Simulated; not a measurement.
## Zr11ReO24: geometry relaxation (part 1 of 3)

- system: Zr11ReO24 (defect cell, 36 atoms in the cell)
- method: DFT PBE, scalar-relativistic, plane waves, PAW, spin-polarised

The structure derives from an entry of the Crystallography Open Database. Figures and captions count atoms from 1; the log counts them from 0 in places.

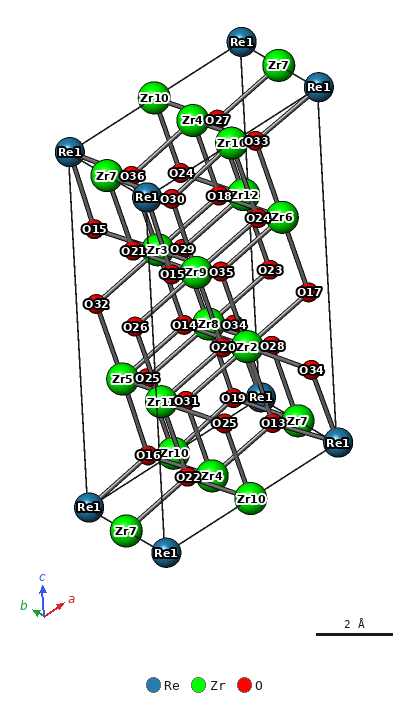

**Figure 1.** The starting structure (ball-and-stick view of the cell of the calculation, seen slightly off an axis; atoms are numbered from 1 in the order of the input). An atom can appear more than once, as a periodic image.

### Input file
```yaml
crystal:
  lattice:
    - [-5.07, 5.07, 0.0]
    - [0.0, 5.07, 5.07]
    - [2.535, 7.605, -5.07]
  atoms:
    - { symbol: Re, position: [0.0070765645, -0.0037801455, 0.0006528782], spin: 0.5 }
    - { symbol: Zr, position: [0.666667, 0.333333, 0.333333] }
    - { symbol: Zr, position: [0.333333, 0.666667, 0.666667] }
    - { symbol: Zr, position: [0.5, 0.5, 0.0] }
    - { symbol: Zr, position: [0.166667, 0.833333, 0.333333] }
    - { symbol: Zr, position: [0.833333, 0.166667, 0.666667] }
    - { symbol: Zr, position: [0.0, 0.5, 0.0] }
    - { symbol: Zr, position: [0.666667, 0.833333, 0.333333] }
    - { symbol: Zr, position: [0.333333, 0.166667, 0.666667] }
    - { symbol: Zr, position: [0.5, 0.0, 0.0] }
    - { symbol: Zr, position: [0.166667, 0.333333, 0.333333] }
    - { symbol: Zr, position: [0.833333, 0.666667, 0.666667] }
    - { symbol: O, position: [0.7872731429, 0.3329035049, 0.0809182062], spin: 0.5 }
    - { symbol: O, position: [0.458333, 0.666667, 0.416667] }
    - { symbol: O, position: [0.1200502792, -0.007942755, 0.7492675942], spin: 0.5 }
    - { symbol: O, position: [0.2885944786, 0.8406138369, 0.0796348092], spin: 0.5 }
    - { symbol: O, position: [0.958333, 0.166667, 0.416667] }
    - { symbol: O, position: [0.625, 0.5, 0.75] }
    - { symbol: O, position: [0.7863880842, 0.8392695404, 0.0869207355], spin: 0.5 }
    - { symbol: O, position: [0.458333, 0.166667, 0.416667] }
    - { symbol: O, position: [0.125, 0.5, 0.75] }
    - { symbol: O, position: [0.291667, 0.333333, 0.083333] }
    - { symbol: O, position: [0.958333, 0.666667, 0.416667] }
    - { symbol: O, position: [0.625, 0.0, 0.75] }
    - { symbol: O, position: [0.375, 0.0, 0.25] }
    - { symbol: O, position: [0.041667, 0.333333, 0.583333] }
    - { symbol: O, position: [0.708333, 0.666667, 0.916667] }
    - { symbol: O, position: [0.875, 0.5, 0.25] }
    - { symbol: O, position: [0.541667, 0.833333, 0.583333] }
    - { symbol: O, position: [0.2144398163, 0.157885579, 0.9115441975], spin: 0.5 }
    - { symbol: O, position: [0.375, 0.5, 0.25] }
    - { symbol: O, position: [0.041667, 0.833333, 0.583333] }
    - { symbol: O, position: [0.7083520041, 0.1712874933, 0.9201154661], spin: 0.5 }
    - { symbol: O, position: [0.8764441091, -0.0077184561, 0.2462421882], spin: 0.5 }
    - { symbol: O, position: [0.541667, 0.333333, 0.583333] }
    - { symbol: O, position: [0.2080651931, 0.6655935249, 0.9136035729], spin: 0.5 }
magnetization:
  spin_polarized: true
basis:
  ecutwfc: 420
  fft_grid_basis: typed
kpoints:
  mp_grid: { grid: [2, 2, 2] }
hamiltonian:
  xc: pbe
  pseudopotentials: { kind: paw }
scf:
  occupations: { method: gaussian, width: 0.05 }
output:
  forces: true
  stress: false
  eigenvalues: false
  bader: false
  write_density: false
  volumetric_format: npy
  populations: true
relax:
  adjacent_minimum: "off"
  max_steps: 30
  f_tol: 0.05
```

Machine: 4 threads of Arm Neoverse N1, 98 GiB of memory available, shared host.

Launch command:
```bash
dft run input.yaml --threads 4 --pin off --max-ram 10240MiB --backend cpu --events-out ev --progress --plain --runs-dir out
```

### Log
```
settings of this run that can trade accuracy for cost: output.eigenvalues: false. Do not mix this run's numbers with those of runs without the same settings; the input reference describes each key
Engine: dft, aarch64-unknown-linux-gnu
Pseudopotentials: kind: paw
Pseudopotential: Re, paw, valence charge 15, recommended cutoff 420 eV (normal), Re.paw
Pseudopotential: Zr, paw, valence charge 12, recommended cutoff 420 eV (normal), Zr.paw
Pseudopotential: O, paw, valence charge 6, recommended cutoff 420 eV (normal), O.paw
Functional definition: PBE
  parameter kappa = 0.804
  parameter beta = 0.06672455060314922
  exchange = pbe_x(kappa = kappa, mu = beta*pi^2/3)
  correlation = pbe_c(beta = beta)
Crystal: 36 atoms, lattice volume = 390.972 Å³
Basis set: ecut = 420 eV, 7567 PW (Γ), exchange–correlation on 96×96×128 points (8 copies of the dense FFT grid, shifted against one another)
Bands: 184, of which v1, the nominal top of the filled ones, is band 146 counted from 1 (145 counted from 0)
Symmetry: 1 space group operations
Space group: P1 (ITA 1), of the structure as read, at distance tolerance 7.3e-5 Å
Magnetic group: BNS 1.1 (UNI 1), of the structure as read, at distance tolerance 7.3e-5 Å
k-points: 8
Non-local potential: Re, projectors of the file, l = 0: 3, l = 1: 2, l = 2: 2, l = 3: 1
Non-local potential: Zr, projectors of the file, l = 0: 3, l = 1: 2, l = 2: 2, l = 3: 2
Non-local potential: O, projectors of the file, l = 0: 2, l = 1: 2, l = 2: 1
PAW form: soft (Blöchl's): semilocal exchange-correlation on the pseudo side does not see the compensation charge
PAW one-centre angular grid: Re, 590 points (default); XC on 64 Gauss nodes
PAW one-centre angular grid: Zr, 590 points (default); XC on 64 Gauss nodes
PAW one-centre angular grid: O, 110 points (default); XC on 64 Gauss nodes
Initial density: superposition of atomic densities (chi_scale 0.1, normalization cell, long waves kept (reshape's long-wave potential 0.12 eV rms))
Starting moments: Σ|m| = 4.5 μB on 9 of 36 sites
Initial wavefunctions: pseudopotential atomic-orbital guess
Functional: x = pbe(κ = 0.804, μ = 0.2195149727645171), c = pbe(β = 0.06672455060314922)
SCF iter   1: F=—  HF=-70547.840221 eV  |F-HF|=—  |Δ(HF+E_count)|=         —  Δρ=4.17e-2 (↑4.17e-2 ↓3.15e-2)  dr2=2.48e1  dr2_m=1.01e0  M=0.995 μB ∫|m|=1.890 μB  β_m=0.30  ethr=3.10e-3  ⟨swp⟩=5.0  Hψ=9336  notcnv=0  defer=75
Mixer restart at iter 1: flushing history
preconditioner: auto → Kerker (q_TF=auto, 2.597 Å⁻¹)  [metal: Δε(μ)=0.011 eV  Ē_g=11.090 eV  σ=0.050 eV  W_gap=0.13  n_scr=108 (ndim 8)  ℏωp=26.2 eV  f_vac=0.000  D(μ)=8.85/eV (n_scr^D=44)]
spin=Collinear: Kerker preconditioning applied to the charge; magnetization (m = ρ↑ − ρ↓) channel mixes plain (no charge-response kernel on spin).
SCF iter   2: F=—  HF=-70549.485744 eV  |F-HF|=—  |Δ(HF+E_count)|=    1.65e0  Δρ=2.67e-2 (↑2.67e-2 ↓2.45e-2)  dr2=1.05e1  dr2_m=6.19e-1  M=1.000 μB ∫|m|=1.621 μB  β_m=0.54  ethr=3.10e-3  ⟨swp⟩=2.0  Hψ=3553  notcnv=0  defer=408
SCF iter   3: F=—  HF=-70560.532646 eV  |F-HF|=—  |Δ(HF+E_count)|=    1.10e1  Δρ=1.21e-2 (↑9.72e-3 ↓1.21e-2)  dr2=1.82e0  dr2_m=7.98e-2  M=1.000 μB ∫|m|=1.167 μB  β_m=0.73  ethr=3.10e-3  ⟨swp⟩=2.5  Hψ=4408  notcnv=0  defer=443
SCF iter   4: F=—  HF=-70561.426482 eV  |F-HF|=—  |Δ(HF+E_count)|=   8.94e-1  Δρ=4.08e-3 (↑4.01e-3 ↓4.08e-3)  dr2=1.96e-1  dr2_m=1.44e-3  M=1.000 μB ∫|m|=1.074 μB  β_m=0.87  ethr=6.24e-4  ⟨swp⟩=2.1  Hψ=4959  notcnv=0  defer=500
SCF iter   5: F=—  HF=-70561.801325 eV  |F-HF|=—  |Δ(HF+E_count)|=         —  Δρ=2.12e-3 (↑2.12e-3 ↓2.09e-3)  dr2=8.17e-2  dr2_m=2.02e-4  M=1.000 μB ∫|m|=1.083 μB  β_m=0.87  ethr=6.75e-5  ⟨swp⟩=2.0  Hψ=4852  notcnv=0  defer=501
Mixer restart at iter 5: flushing history
SCF iter   6: F=—  HF=-70561.812986 eV  |F-HF|=—  |Δ(HF+E_count)|=   1.17e-2  Δρ=1.53e-3 (↑1.51e-3 ↓1.53e-3)  dr2=3.82e-2  dr2_m=7.33e-5  M=1.000 μB ∫|m|=1.086 μB  β_m=0.80  ethr=2.81e-5  ⟨swp⟩=2.0  Hψ=4599  notcnv=0  defer=501
SCF iter   7: F=—  HF=-70561.813968 eV  |F-HF|=—  |Δ(HF+E_count)|=   9.82e-4  Δρ=6.90e-4 (↑6.50e-4 ↓6.90e-4)  dr2=1.55e-2  dr2_m=5.50e-5  M=1.000 μB ∫|m|=1.086 μB  β_m=0.90  ethr=1.31e-5  ⟨swp⟩=2.0  Hψ=4294  notcnv=0  defer=501
SCF iter   8: F=—  HF=-70561.818805 eV  |F-HF|=—  |Δ(HF+E_count)|=   4.84e-3  Δρ=4.07e-4 (↑3.86e-4 ↓4.07e-4)  dr2=4.70e-3  dr2_m=2.69e-5  M=1.000 μB ∫|m|=1.087 μB  β_m=0.86  ethr=5.33e-6  ⟨swp⟩=2.0  Hψ=4097  notcnv=0  defer=501
SCF iter   9: F=—  HF=-70561.819596 eV  |F-HF|=—  |Δ(HF+E_count)|=   7.91e-4  Δρ=1.58e-4 (↑1.38e-4 ↓1.58e-4)  dr2=1.25e-3  dr2_m=5.17e-6  M=1.000 μB ∫|m|=1.087 μB  β_m=0.89  ethr=1.62e-6  ⟨swp⟩=2.0  Hψ=4719  notcnv=0  defer=501
SCF iter  10: F=—  HF=-70561.819536 eV  |F-HF|=—  |Δ(HF+E_count)|=   6.01e-5  Δρ=7.46e-5 (↑6.99e-5 ↓7.46e-5)  dr2=2.77e-4  dr2_m=1.15e-6  M=1.000 μB ∫|m|=1.087 μB  β_m=0.94  ethr=4.31e-7  ⟨swp⟩=2.0  Hψ=4602  notcnv=0  defer=501
SCF iter  11: F=—  HF=-70561.819574 eV  |F-HF|=—  |Δ(HF+E_count)|=   3.87e-5  Δρ=4.01e-5 (↑3.68e-5 ↓4.01e-5)  dr2=8.39e-5  dr2_m=1.95e-7  M=1.000 μB ∫|m|=1.087 μB  β_m=0.97  ethr=9.51e-8  ⟨swp⟩=2.0  Hψ=5274  notcnv=0  defer=501
SCF iter  12: F=-70561.819553 eV  HF=-70561.819579 eV  |F-HF|=2.58e-5  |Δ(HF+E_count)|=   4.55e-6  Δρ=4.92e-5 (↑4.63e-5 ↓4.92e-5)  dr2=3.23e-5  dr2_m=2.73e-7  M=1.000 μB ∫|m|=1.087 μB  ethr=2.15e-8  ⟨swp⟩=2.0  Hψ=9335  notcnv=0
SCF 1 converged in 12 iterations: F = -70561.819553 eV  dr2 = 3.23e-5
  greatest PAW one-centre occupation: 1.000 electrons in one spin orbital (limit 2), on the Re atom at site 0 (counted from 0), in its partial waves of l = 0
relax step   1: F+E_penalty+E_count = -70561.81955315 eV  Δ(F+E_penalty+E_count) = +0.000e0 eV  max|allowed force component| = 1.202e0 eV/Å  Δτ_max = 0.0000 Å  (12 SCF iters, dr2 threshold 6.25e-5 eV, accepted)
Initial density: handed on by an earlier stage of this run
Starting moments: Σ|m| = 4.5 μB on 9 of 36 sites; this step starts from the density that it was given
Initial wavefunctions: those handed on with the density
iter 1 solved again at ethr=3.31e-5 eV; its pass at ethr=3.10e-3 eV (dr2=9.63e-2 eV) is discarded
SCF iter   1: F=—  HF=-70562.049344 eV  |F-HF|=—  |Δ(HF+E_count)|=         —  Δρ=5.26e-3 (↑5.26e-3 ↓4.48e-3)  dr2=9.59e-2  dr2_m=3.68e-2  M=1.000 μB ∫|m|=1.086 μB  β_m=0.65  ethr=3.31e-5  ⟨swp⟩=1.8  Hψ=8696  notcnv=0  defer=506
preconditioner: auto → Kerker (q_TF=auto, 2.488 Å⁻¹)  [metal: Δε(μ)=0.021 eV  Ē_g=16.318 eV  σ=0.050 eV  W_gap=0.23  n_scr=100 (ndim 8)  ℏωp=30.3 eV  f_vac=0.025  D(μ)=7.06/eV (n_scr^D=40)]
spin=Collinear: Kerker preconditioning applied to the charge; magnetization (m = ρ↑ − ρ↓) channel mixes plain (no charge-response kernel on spin).
SCF iter   2: F=—  HF=-70562.077332 eV  |F-HF|=—  |Δ(HF+E_count)|=   2.80e-2  Δρ=2.19e-3 (↑2.19e-3 ↓1.98e-3)  dr2=2.29e-2  dr2_m=7.11e-3  M=1.000 μB ∫|m|=1.079 μB  β_m=0.65  ethr=3.30e-5  ⟨swp⟩=2.1  Hψ=4331  notcnv=0  defer=506
SCF iter   3: F=—  HF=-70562.084257 eV  |F-HF|=—  |Δ(HF+E_count)|=   6.92e-3  Δρ=6.91e-4 (↑4.29e-4 ↓6.91e-4)  dr2=6.18e-3  dr2_m=3.55e-4  M=1.000 μB ∫|m|=1.080 μB  β_m=0.69  ethr=7.87e-6  ⟨swp⟩=2.1  Hψ=5088  notcnv=0  defer=506
SCF iter   4: F=—  HF=-70562.084269 eV  |F-HF|=—  |Δ(HF+E_count)|=   1.25e-5  Δρ=4.63e-4 (↑2.12e-4 ↓4.63e-4)  dr2=2.47e-3  dr2_m=1.76e-4  M=1.000 μB ∫|m|=1.081 μB  β_m=0.85  ethr=2.12e-6  ⟨swp⟩=2.1  Hψ=4542  notcnv=0  defer=506
SCF iter   5: F=—  HF=-70562.084153 eV  |F-HF|=—  |Δ(HF+E_count)|=   1.17e-4  Δρ=2.99e-4 (↑1.77e-4 ↓2.99e-4)  dr2=8.86e-4  dr2_m=5.66e-5  M=1.000 μB ∫|m|=1.081 μB  β_m=0.85  ethr=8.50e-7  ⟨swp⟩=2.5  Hψ=5290  notcnv=0  defer=506
SCF iter   6: F=—  HF=-70562.084194 eV  |F-HF|=—  |Δ(HF+E_count)|=   4.06e-5  Δρ=1.44e-4 (↑7.91e-5 ↓1.44e-4)  dr2=1.92e-4  dr2_m=1.40e-5  M=1.000 μB ∫|m|=1.081 μB  β_m=0.92  ethr=3.05e-7  ⟨swp⟩=2.5  Hψ=5396  notcnv=0  defer=506
SCF iter   7: F=—  HF=-70562.084344 eV  |F-HF|=—  |Δ(HF+E_count)|=   1.50e-4  Δρ=8.56e-5 (↑4.51e-5 ↓8.56e-5)  dr2=9.32e-5  dr2_m=4.73e-6  M=1.000 μB ∫|m|=1.081 μB  β_m=0.96  ethr=6.61e-8  ⟨swp⟩=2.5  Hψ=5296  notcnv=0  defer=506
SCF iter   8: F=—  HF=-70562.084354 eV  |F-HF|=—  |Δ(HF+E_count)|=   9.99e-6  Δρ=1.08e-4 (↑6.75e-5 ↓1.08e-4)  dr2=7.81e-5  dr2_m=6.30e-6  M=1.000 μB ∫|m|=1.081 μB  β_m=0.82  ethr=3.10e-8  ⟨swp⟩=1.8  Hψ=8479  notcnv=0
iter 9 did not close the SCF: its close was put off for a magnetic moment that had not settled (scf_convergence_deferred on its scf_iter line)
SCF iter   9: F=-70562.084299 eV  HF=-70562.084352 eV  |F-HF|=5.28e-5  |Δ(HF+E_count)|=   1.75e-6  Δρ=6.20e-5 (↑4.07e-5 ↓6.20e-5)  dr2=6.13e-5  dr2_m=1.62e-6  M=1.000 μB ∫|m|=1.081 μB  β_m=0.91  ethr=2.68e-8  ⟨swp⟩=3.5  Hψ=7684  notcnv=0
SCF iter  10: F=-70562.084329 eV  HF=-70562.084344 eV  |F-HF|=1.55e-5  |Δ(HF+E_count)|=   7.90e-6  Δρ=3.07e-5 (↑2.09e-5 ↓3.07e-5)  dr2=1.78e-5  dr2_m=3.49e-7  M=1.000 μB ∫|m|=1.081 μB  ethr=2.11e-8  ⟨swp⟩=1.4  Hψ=8702  notcnv=0
SCF 2 converged in 10 iterations: F = -70562.084329 eV  dr2 = 1.78e-5
[... from here on the iterations of each SCF are left out, up to the last one ...]
relax step   2: F+E_penalty+E_count = -70562.08432868 eV  Δ(F+E_penalty+E_count) = -2.648e-1 eV  max|allowed force component| = 3.371e-1 eV/Å  Δτ_max = 0.0924 Å  (10 SCF iters, dr2 threshold 9.04e-5 eV, accepted)
preconditioner: auto → Resta (q_TF=auto, 2.597 Å⁻¹)  ε∞=4.5  [insulator: Δε(μ)=0.086 eV  Ē_g=16.308 eV  σ=0.050 eV  W_gap=0.52  n_scr=108 (ndim 8)  ℏωp=30.3 eV  f_vac=0.025  D(μ)=7.71/eV (n_scr^D=40)  ε∞_Penn≈4.5]
spin=Collinear: Resta preconditioning applied to the charge; magnetization (m = ρ↑ − ρ↓) channel mixes plain (no charge-response kernel on spin).
SCF 3 converged in 9 iterations: F = -70562.132769 eV  dr2 = 8.97e-8
relax step   3: F+E_penalty+E_count = -70562.13276889 eV  Δ(F+E_penalty+E_count) = -4.844e-2 eV  max|allowed force component| = 1.568e-1 eV/Å  Δτ_max = 0.0256 Å  (9 SCF iters, dr2 threshold 7.10e-6 eV, accepted)
preconditioner: auto → Resta (q_TF=auto, 2.597 Å⁻¹)  ε∞=4.5  [insulator: Δε(μ)=0.089 eV  Ē_g=16.308 eV  σ=0.050 eV  W_gap=0.53  n_scr=108 (ndim 8)  ℏωp=30.3 eV  f_vac=0.025  D(μ)=7.69/eV (n_scr^D=40)  ε∞_Penn≈4.5]
spin=Collinear: Resta preconditioning applied to the charge; magnetization (m = ρ↑ − ρ↓) channel mixes plain (no charge-response kernel on spin).
SCF 4 converged in 9 iterations: F = -70562.141070 eV  dr2 = 4.97e-9
relax step   4: F+E_penalty+E_count = -70562.14107012 eV  Δ(F+E_penalty+E_count) = -8.301e-3 eV  max|allowed force component| = 1.135e-1 eV/Å  Δτ_max = 0.0097 Å  (9 SCF iters, accepted)
preconditioner: auto → Resta (q_TF=auto, 2.597 Å⁻¹)  ε∞=4.5  [insulator: Δε(μ)=0.091 eV  Ē_g=16.310 eV  σ=0.050 eV  W_gap=0.53  n_scr=108 (ndim 8)  ℏωp=30.3 eV  f_vac=0.025  D(μ)=7.67/eV (n_scr^D=40)  ε∞_Penn≈4.5]
spin=Collinear: Resta preconditioning applied to the charge; magnetization (m = ρ↑ − ρ↓) channel mixes plain (no charge-response kernel on spin).
SCF 5 converged in 9 iterations: F = -70562.151549 eV  dr2 = 4.75e-8
relax step   5: F+E_penalty+E_count = -70562.15154869 eV  Δ(F+E_penalty+E_count) = -1.048e-2 eV  max|allowed force component| = 1.211e-1 eV/Å  Δτ_max = 0.0198 Å  (9 SCF iters, dr2 threshold 2.79e-6 eV, accepted)
preconditioner: auto → Resta (q_TF=auto, 2.597 Å⁻¹)  ε∞=4.4  [insulator: Δε(μ)=0.088 eV  Ē_g=16.338 eV  σ=0.050 eV  W_gap=0.51  n_scr=108 (ndim 8)  ℏωp=30.3 eV  f_vac=0.024  D(μ)=7.66/eV (n_scr^D=40)  ε∞_Penn≈4.4]
spin=Collinear: Resta preconditioning applied to the charge; magnetization (m = ρ↑ − ρ↓) channel mixes plain (no charge-response kernel on spin).
SCF 6 converged in 10 iterations: F = -70562.291439 eV  dr2 = 5.84e-7
relax step   6: F+E_penalty+E_count = -70562.29143896 eV  Δ(F+E_penalty+E_count) = -1.399e-1 eV  max|allowed force component| = 1.527e-1 eV/Å  Δτ_max = 0.0794 Å  (10 SCF iters, dr2 threshold 7.69e-6 eV, accepted)
preconditioner: auto → Kerker (q_TF=auto, 2.597 Å⁻¹)  [metal: Δε(μ)=0.012 eV  Ē_g=16.424 eV  σ=0.050 eV  W_gap=0.13  n_scr=108 (ndim 8)  ℏωp=30.3 eV  f_vac=0.022  D(μ)=7.02/eV (n_scr^D=40)]
spin=Collinear: Kerker preconditioning applied to the charge; magnetization (m = ρ↑ − ρ↓) channel mixes plain (no charge-response kernel on spin).
SCF 7 converged in 10 iterations: F = -70562.525867 eV  dr2 = 2.98e-6
relax step   7: F+E_penalty+E_count = -70562.52586727 eV  Δ(F+E_penalty+E_count) = -2.344e-1 eV  max|allowed force component| = 1.267e-1 eV/Å  Δτ_max = 0.1116 Å  (10 SCF iters, dr2 threshold 2.33e-5 eV, accepted)
preconditioner: auto → Kerker (q_TF=auto, 2.487 Å⁻¹)  [metal: Δε(μ)=0.011 eV  Ē_g=16.447 eV  σ=0.050 eV  W_gap=0.13  n_scr=100 (ndim 8)  ℏωp=30.3 eV  f_vac=0.021  D(μ)=6.65/eV (n_scr^D=32)]
spin=Collinear: Kerker preconditioning applied to the charge; magnetization (m = ρ↑ − ρ↓) channel mixes plain (no charge-response kernel on spin).
SCF 8 converged in 6 iterations: F = -70562.533304 eV  dr2 = 1.64e-6
relax step   8: F+E_penalty+E_count = -70562.53330442 eV  Δ(F+E_penalty+E_count) = -7.437e-3 eV  max|allowed force component| = 3.451e-2 eV/Å  Δτ_max = 0.0203 Å  (6 SCF iters, dr2 threshold 1.10e-5 eV, accepted)
iter 1 solved again at ethr=5.11e-10 eV; its pass at ethr=3.10e-3 eV (dr2=1.49e-6 eV) is discarded
SCF iter   1: F=—  HF=-70562.533304 eV  |F-HF|=—  |Δ(HF+E_count)|=         —  Δρ=9.37e-6 (↑8.67e-6 ↓9.37e-6)  dr2=1.49e-6  dr2_m=1.74e-8  M=1.000 μB ∫|m|=1.071 μB  β_m=0.65  ethr=5.11e-10  ⟨swp⟩=1.0  Hψ=6912  notcnv=0  defer=502
preconditioner: auto → Kerker (q_TF=auto, 2.487 Å⁻¹)  [metal: Δε(μ)=0.011 eV  Ē_g=16.449 eV  σ=0.050 eV  W_gap=0.13  n_scr=100 (ndim 8)  ℏωp=30.3 eV  f_vac=0.020  D(μ)=6.63/eV (n_scr^D=26)]
spin=Collinear: Kerker preconditioning applied to the charge; magnetization (m = ρ↑ − ρ↓) channel mixes plain (no charge-response kernel on spin).
SCF iter   2: F=—  HF=-70562.533305 eV  |F-HF|=—  |Δ(HF+E_count)|=   2.74e-7  Δρ=4.69e-6 (↑4.18e-6 ↓4.69e-6)  dr2=6.42e-7  dr2_m=4.47e-9  M=1.000 μB ∫|m|=1.071 μB  β_m=0.60  ethr=5.11e-10  ⟨swp⟩=2.0  Hψ=4120  notcnv=0  defer=502
SCF iter   3: F=—  HF=-70562.533305 eV  |F-HF|=—  |Δ(HF+E_count)|=   1.65e-7  Δρ=3.49e-6 (↑2.78e-6 ↓3.49e-6)  dr2=3.38e-7  dr2_m=3.97e-9  M=1.000 μB ∫|m|=1.071 μB  β_m=0.80  ethr=2.21e-10  ⟨swp⟩=1.5  Hψ=2952  notcnv=0  defer=502
SCF iter   4: F=—  HF=-70562.533305 eV  |F-HF|=—  |Δ(HF+E_count)|=   1.78e-7  Δρ=1.76e-6 (↑1.61e-6 ↓1.76e-6)  dr2=1.10e-7  dr2_m=4.89e-10  M=1.000 μB ∫|m|=1.071 μB  β_m=0.88  ethr=1.16e-10  ⟨swp⟩=2.0  Hψ=5274  notcnv=0  defer=502
iter 5 did not close the SCF: its close was put off for a magnetic moment that had not settled (scf_convergence_deferred on its scf_iter line)
SCF iter   5: F=-70562.533305 eV  HF=-70562.533305 eV  |F-HF|=1.75e-8  |Δ(HF+E_count)|=   1.08e-8  Δρ=1.64e-6 (↑1.02e-6 ↓1.64e-6)  dr2=2.91e-8  dr2_m=1.50e-9  M=1.000 μB ∫|m|=1.071 μB  β_m=0.94  ethr=3.44e-11  ⟨swp⟩=1.6  Hψ=7294  notcnv=0
SCF iter   6: F=-70562.533305 eV  HF=-70562.533305 eV  |F-HF|=2.35e-8  |Δ(HF+E_count)|=   1.43e-9  Δρ=1.07e-6 (↑9.01e-7 ↓1.07e-6)  dr2=2.76e-8  dr2_m=1.26e-10  M=1.000 μB ∫|m|=1.071 μB  ethr=9.99e-12  ⟨swp⟩=1.0  Hψ=8200  notcnv=0
SCF 9 converged in 6 iterations: F = -70562.533305 eV  dr2 = 2.76e-8
relax step   9: F+E_penalty+E_count = -70562.53330504 eV  Δ(F+E_penalty+E_count) = -6.239e-7 eV  max|allowed force component| = 3.434e-2 eV/Å  Δτ_max = 0.0000 Å  (6 SCF iters, accepted)
```

Cost: the run behind this (36 atoms in its input) took 7.6 min of wall time on 4 threads of Arm Neoverse N1. The machine was shared with other jobs. The program was a development build.
